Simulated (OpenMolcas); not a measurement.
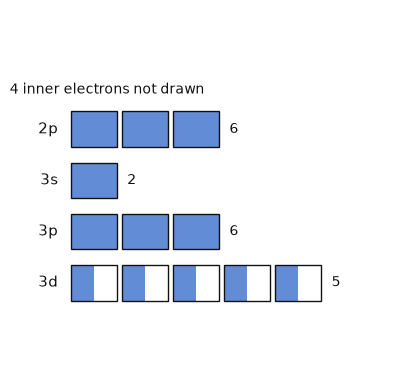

The outer shells of the leading configuration of the lowest level: a box for each of the 2l + 1 orbitals, shaded by the share of the shell that is filled, with the electron count at the right.

**Multiconfigurational calculation for Co⁴⁺ (part 1 of 2)**

Co⁴⁺, among 6 point charges of −1.6 e at 1.78 Å, trigonal antiprism (D3d), axial distortion 1.03, whose field is part of the energies. Computed at this level: state-averaged CASSCF, active space 5 electrons in the shell 3d, basis ANO-RCC-VDZP, DKH2 scalar Hamiltonian, spin-orbit coupling by RASSI with atomic mean-field integrals (OpenMolcas).

## The input
```
&GATEWAY
Coord
1

Co 0.0 0.0 0.0
Basis=ANO-RCC-VDZP
Group=XYZ
NoMove
AngMom=0.0 0.0 0.0
AMFI
XField
3 Angstrom 0
0.000000 1.482216 0.985614 -1.600000
1.283637 -0.741108 0.985614 -1.600000
1.283637 0.741108 -0.985614 -1.600000
&SEWARD
&RASSCF
FileOrb=start.orb
Symmetry=1
Spin=6
nActEl=5 0 0
Inactive=3 6
Ras2=5 0
CIRoot=1 1 1
SDav=1
CIMx=300
Iter=120 100
PrWF=0.3
OrbListing=Nothing
MaxOrb=0
>>> COPY $Project.JobIph JOB001
&RASSCF
FileOrb=start.orb
Symmetry=1
Spin=4
nActEl=5 0 0
Inactive=3 6
Ras2=5 0
CIRoot=24 24 1
SDav=24
CIMx=300
Iter=120 100
PrWF=0.3
OrbListing=Nothing
MaxOrb=0
>>> COPY $Project.JobIph JOB002
&RASSCF
FileOrb=start.orb
Symmetry=1
Spin=2
nActEl=5 0 0
Inactive=3 6
Ras2=5 0
CIRoot=75 75 1
SDav=75
CIMx=300
Iter=120 100
PrWF=0.3
OrbListing=Nothing
MaxOrb=0
>>> COPY $Project.JobIph JOB003
&RASSI
NrOfJobIphs=3 1 24 75
1
1 2 3 4 5 6 7 8 9 10 11 12 13 14 15 16 17 18 19 20 21 22 23 24
1 2 3 4 5 6 7 8 9 10 11 12 13 14 15 16 17 18 19 20 21 22 23 24 25 26 27
28 29 30 31 32 33 34 35 36 37 38 39 40 41 42 43 44 45 46 47 48 49 50 51
52 53 54 55 56 57 58 59 60 61 62 63 64 65 66 67 68 69 70 71 72 73 74 75
IphNames
JOB001
JOB002
JOB003
EJob
SpinOrbit
DIPRint=1.0
SOCoupling=1000.0
Subsets=2
Property=9
'ANGMOM' 1 'ANGMOM' 2 'ANGMOM' 3 'MLTPL  1' 1 'MLTPL  1' 2 'MLTPL  1' 3
'AMFI' 1 'AMFI' 2 'AMFI' 3
SOProperty=3
'ANGMOM' 1 'ANGMOM' 2 'ANGMOM' 3
```

The file start.orb holds starting orbitals from an earlier step. A driver script formed the levels outside the program, from RASSI's spin-orbit matrix and the active-space energies, averaged over the components of each term or state.

Hardware: 1 thread of Intel Xeon (Sapphire Rapids), 10 GiB of memory available, shared host.

Command:
```bash
OMP_NUM_THREADS=1 MOLCAS_MEM=1689 MOLCAS_PROJECT=a pymolcas a.inp > a.log  # once for each step of the input, in one work folder
```

## Log (extracts)
```
--- SEWARD ---
Basis set label: CO.ANO-RCC...5S4P2D1F.

      Electronic valence basis set:
      ------------------
      Associated Effective Charge  27.000000 au
      Associated Actual Charge     27.000000 au
      Nuclear Model: Point charge

      Shell  nPrim  nBasis  Cartesian Spherical Contaminant
         s      21       5        X
         p      15       4        X
         d      10       2                 X
         f       6       1                 X
                  Relativistic Douglas-Kroll-Hess integrals:
                    - DKH order of Hamiltonian: 2
                    - DKH order of Properties : 0
                  Atomic mean-field integrals
--- RASSCF ---
Wave function specifications:
      -----------------------------

      Number of closed shell electrons          18
      Number of electrons in active shells       5
      Max number of holes in RAS1 space          0
      Max nr of electrons in RAS3 space          0
      Number of inactive orbitals                9
      Number of active orbitals                  5
      Number of secondary orbitals              20
      Spin quantum number                      2.5
      State symmetry                             1
Orbital specifications:
      -----------------------

      Symmetry species                           1   2
                                                ag  au
      Frozen orbitals                            0   0
      Inactive orbitals                          3   6
      Active orbitals                            5   0
      RAS1 orbitals                              0   0
      RAS2 orbitals                              5   0
      RAS3 orbitals                              0   0
      Secondary orbitals                         7  13
      Deleted orbitals                           0   0
      Number of basis functions                 15  19
      Number of CSFs                             1
      Number of root(s) required                 1
      Iter CI   SX   CI       RASSCF       Energy    max ROT     max BLB   max BLB  Level Ln srch  Step   QN
          iter iter root      energy       change     param      element    value   shift minimum  type update
 Nr of preliminary CI iterations:   1
      Total energies have been shifted. Add                -1000.00 au
        1   1    6    1  -398.69590622    0.00E+00  -2.22E-01*   4  10 2 -7.21E-01*  0.00   0.00    SX    NO
        2   1    6    1  -399.42308687   -7.27E-01* -2.73E-02    6  12 2  3.25E-01*  0.20   0.00    SX    NO
        3   1    6    1  -399.45003598   -2.69E-02* -2.13E-02    4  10 2 -4.20E-02*  0.08   0.00    SX    NO
        4   1    6    1  -399.45262667   -2.59E-03* -8.48E-03    6  12 2  3.34E-02*  0.13   0.00    SX    NO
        5   1    6    1  -399.45317176   -5.45E-04*  2.76E-03    4  10 2 -1.36E-02*  0.11   0.69    QN   YES
        6   1    5    1  -399.45331225   -1.40E-04*  7.14E-05    2  11 2  9.83E-05   0.12   1.01    QN   YES
        7   1    4    1  -399.45331227   -1.72E-08*  4.69E-05    6  10 1 -2.61E-05   0.12   0.95    QN   YES
        8   1    4    1  -399.45331227   -8.66E-10   1.52E-05    6  10 1  1.25E-05   0.12   0.67    QN   YES
      Convergence after  8 iterations
        9   1    4    1  -399.45331227   -3.01E-10   1.52E-05    6  12 2  2.23E-07   0.12   0.67    QN   YES
      Natural orbitals and occupation numbers for root  1
      sym 1:   1.000000   1.000000   1.000000   1.000000   1.000000
::    RASSCF root number  1 Total energy:  -1399.45331227
--- RASSCF ---
Wave function specifications:
      -----------------------------

      Number of closed shell electrons          18
      Number of electrons in active shells       5
      Max number of holes in RAS1 space          0
      Max nr of electrons in RAS3 space          0
      Number of inactive orbitals                9
      Number of active orbitals                  5
      Number of secondary orbitals              20
      Spin quantum number                      1.5
      State symmetry                             1
Orbital specifications:
      -----------------------

      Symmetry species                           1   2
                                                ag  au
      Frozen orbitals                            0   0
      Inactive orbitals                          3   6
      Active orbitals                            5   0
      RAS1 orbitals                              0   0
      RAS2 orbitals                              5   0
      RAS3 orbitals                              0   0
      Secondary orbitals                         7  13
      Deleted orbitals                           0   0
      Number of basis functions                 15  19
      Number of CSFs                            24
      Number of root(s) required                24
      Iter CI   SX   CI       RASSCF       Energy    max ROT     max BLB   max BLB  Level Ln srch  Step   QN
          iter iter root      energy       change     param      element    value   shift minimum  type update
 Nr of preliminary CI iterations:   1
      Total energies have been shifted. Add                -1000.00 au
        1   1    6    0  -399.20800685    0.00E+00   1.37E-02    4  11 1 -2.52E-02*  0.11   0.00    SX    NO
        2   1    6    0  -399.20920616   -1.20E-03* -3.86E-03    6  10 2 -1.98E-02*  0.09   0.00    SX    NO
        3   1    6    0  -399.20934720   -1.41E-04* -2.18E-03    5  11 2  6.63E-03*  0.10   0.00    SX    NO
        4   1    5    0  -399.20937669   -2.95E-05* -9.72E-04    5  11 2 -3.47E-03*  0.10   0.00    SX    NO
        5   1    5    0  -399.20938310   -6.41E-06* -3.16E-04    5  11 2  1.58E-03*  0.10   0.68    QN   YES
        6   1    3    0  -399.20938493   -1.83E-06* -2.54E-06    6  13 1 -3.21E-06   0.10   1.00    QN   YES
        7   1    3    0  -399.20938493   -2.80E-11   1.37E-06    4  12 2 -7.48E-07   0.10   1.00    QN   YES
      Convergence after  7 iterations
        8   1    3    0  -399.20938493    4.55E-13   1.37E-06    6  10 1 -3.17E-07   0.10   1.00    QN   YES
      Natural orbitals and occupation numbers for root  1
      sym 1:   1.139801   0.516207   1.469797   0.860199   1.013996
      Natural orbitals and occupation numbers for root  2
      sym 1:   1.150694   0.849213   1.472399   0.525200   1.002494
      Natural orbitals and occupation numbers for root  3
      sym 1:   1.313976   1.313976   1.000000   0.686024   0.686024
::    RASSCF root number  1 Total energy:  -1399.26534675
::    RASSCF root number  2 Total energy:  -1399.26534675
::    RASSCF root number  3 Total energy:  -1399.26513656
::    RASSCF root number  4 Total energy:  -1399.26178047
::    RASSCF root number  5 Total energy:  -1399.26178047
::    RASSCF root number  6 Total energy:  -1399.26161391
::    RASSCF root number  7 Total energy:  -1399.26070564
::    RASSCF root number  8 Total energy:  -1399.26070564
::    RASSCF root number  9 Total energy:  -1399.26037758
::    RASSCF root number 10 Total energy:  -1399.22709238
::    RASSCF root number 11 Total energy:  -1399.22709238
::    RASSCF root number 12 Total energy:  -1399.22594308
::    RASSCF root number 13 Total energy:  -1399.21608760
::    RASSCF root number 14 Total energy:  -1399.21608760
::    RASSCF root number 15 Total energy:  -1399.21537573
::    RASSCF root number 16 Total energy:  -1399.21304856
::    RASSCF root number 17 Total energy:  -1399.21304856
::    RASSCF root number 18 Total energy:  -1399.13225891
::    RASSCF root number 19 Total energy:  -1399.13164058
::    RASSCF root number 20 Total energy:  -1399.13164058
::    RASSCF root number 21 Total energy:  -1399.12853003
::    RASSCF root number 22 Total energy:  -1399.12820994
::    RASSCF root number 23 Total energy:  -1399.12820993
::    RASSCF root number 24 Total energy:  -1399.12817861
--- RASSCF ---
Wave function specifications:
      -----------------------------

      Number of closed shell electrons          18
      Number of electrons in active shells       5
      Max number of holes in RAS1 space          0
      Max nr of electrons in RAS3 space          0
      Number of inactive orbitals                9
      Number of active orbitals                  5
      Number of secondary orbitals              20
      Spin quantum number                      0.5
      State symmetry                             1
Orbital specifications:
      -----------------------

      Symmetry species                           1   2
                                                ag  au
      Frozen orbitals                            0   0
      Inactive orbitals                          3   6
      Active orbitals                            5   0
      RAS1 orbitals                              0   0
      RAS2 orbitals                              5   0
      RAS3 orbitals                              0   0
      Secondary orbitals                         7  13
      Deleted orbitals                           0   0
      Number of basis functions                 15  19
      Number of CSFs                            75
      Number of root(s) required                75
      Iter CI   SX   CI       RASSCF       Energy    max ROT     max BLB   max BLB  Level Ln srch  Step   QN
          iter iter root      energy       change     param      element    value   shift minimum  type update
 Nr of preliminary CI iterations:   1
      Total energies have been shifted. Add                -1000.00 au
        1   1    6    0  -399.06386167    0.00E+00  -7.75E-03    5  12 1 -1.49E-02*  0.10   0.00    SX    NO
        2   1    6    0  -399.06429882   -4.37E-04* -2.23E-03    5  11 2 -1.22E-02*  0.08   0.00    SX    NO
        3   1    6    0  -399.06435236   -5.35E-05* -1.26E-03    5  11 2  4.17E-03*  0.09   0.00    SX    NO
        4   1    5    0  -399.06436382   -1.15E-05*  5.72E-04    5  11 2 -2.21E-03*  0.08   0.00    SX    NO
        5   1    5    0  -399.06436639   -2.57E-06* -1.87E-04    5  11 2  1.02E-03*  0.09   0.68    QN   YES
        6   1    3    0  -399.06436715   -7.56E-07*  6.58E-07    6  10 2 -1.60E-06   0.09   1.00    QN   YES
        7   1    2    0  -399.06436715   -8.41E-12   3.02E-07    4  12 2 -4.31E-07   0.09   1.07    QN   YES
      Convergence after  7 iterations
        8   1    2    0  -399.06436715    3.41E-12   3.02E-07    6  10 1 -7.03E-08   0.09   1.07    QN   YES
      Natural orbitals and occupation numbers for root  1
      sym 1:   0.561212   1.435285   1.435285   1.007006   0.561212
      Natural orbitals and occupation numbers for root  2
      sym 1:   0.571647   1.396881   1.429754   1.023681   0.578038
      Natural orbitals and occupation numbers for root  3
      sym 1:   1.402631   1.021883   1.424875   0.590501   0.560111
::    RASSCF root number  1 Total energy:  -1399.18444705
::    RASSCF root number  2 Total energy:  -1399.18433998
::    RASSCF root number  3 Total energy:  -1399.18433998
::    RASSCF root number  4 Total energy:  -1399.18257141
::    RASSCF root number  5 Total energy:  -1399.18157725
::    RASSCF root number  6 Total energy:  -1399.18157725
::    RASSCF root number  7 Total energy:  -1399.18131181
::    RASSCF root number  8 Total energy:  -1399.18102247
::    RASSCF root number  9 Total energy:  -1399.18102247
::    RASSCF root number 10 Total energy:  -1399.18073378
::    RASSCF root number 11 Total energy:  -1399.18009548
::    RASSCF root number 12 Total energy:  -1399.18009548
::    RASSCF root number 13 Total energy:  -1399.17863421
::    RASSCF root number 14 Total energy:  -1399.15169932
::    RASSCF root number 15 Total energy:  -1399.15156441
::    RASSCF root number 16 Total energy:  -1399.15156440
::    RASSCF root number 17 Total energy:  -1399.14475308
::    RASSCF root number 18 Total energy:  -1399.14475308
::    RASSCF root number 19 Total energy:  -1399.13687589
::    RASSCF root number 20 Total energy:  -1399.13661307
::    RASSCF root number 21 Total energy:  -1399.13661307
::    RASSCF root number 22 Total energy:  -1399.13402546
::    RASSCF root number 23 Total energy:  -1399.13110087
::    RASSCF root number 24 Total energy:  -1399.13042571
::    RASSCF root number 25 Total energy:  -1399.13042570
::    RASSCF root number 26 Total energy:  -1399.11876207
::    RASSCF root number 27 Total energy:  -1399.11869047
::    RASSCF root number 28 Total energy:  -1399.11869046
::    RASSCF root number 29 Total energy:  -1399.11585678
::    RASSCF root number 30 Total energy:  -1399.11585677
```

(Continued in part 2.) Outcome of the run: converged.

The OpenMolcas run behind this took 27 s on one thread of Intel Xeon Platinum 8488C (Sapphire Rapids). The machine was shared with other jobs, which can slow a run.
